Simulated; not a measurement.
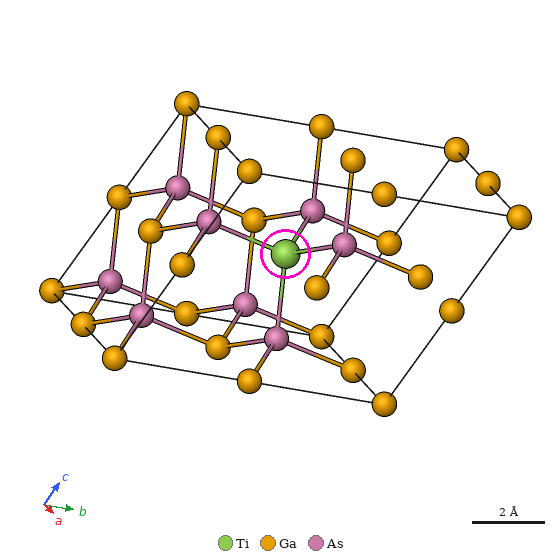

This ball-and-stick model is shown from a general direction. The edges of the supercell are marked. The host is GaAs, in a cell of 16 sites, and the cell is neutral. A ring marks the defect's site.

Q: Name the defect and give its surroundings.

A: Titanium on a gallium site (a substitutional impurity). It is bonded to four As in a tetrahedral arrangement at about 2.4 Å.

Computational set-up: unnamed code, DFT LDA, scalar-relativistic, plane waves, PAW, plane-wave cutoff 420 eV, Brillouin-zone sampling on a 3×3×3 mesh, Gaussian smearing of 0.02 eV, collinear spins.

Q: Is a magnetic moment found?

A: Yes, a net moment of 0.8 μB per cell in this solution, though bands are partly filled on the k-mesh, so it needn't be a moment of the defect.

The atoms were relaxed in the host's cell with the program, DFT LDA, scalar-relativistic, plane waves, PAW.

Run time: the LDA relaxation behind this (16 atoms in its input) took 4.7 min (wall time) on 4 threads of Intel Xeon at 2.7 GHz, with a peak memory of 1.9 GiB. The machine was shared with other jobs. The program was a development build.
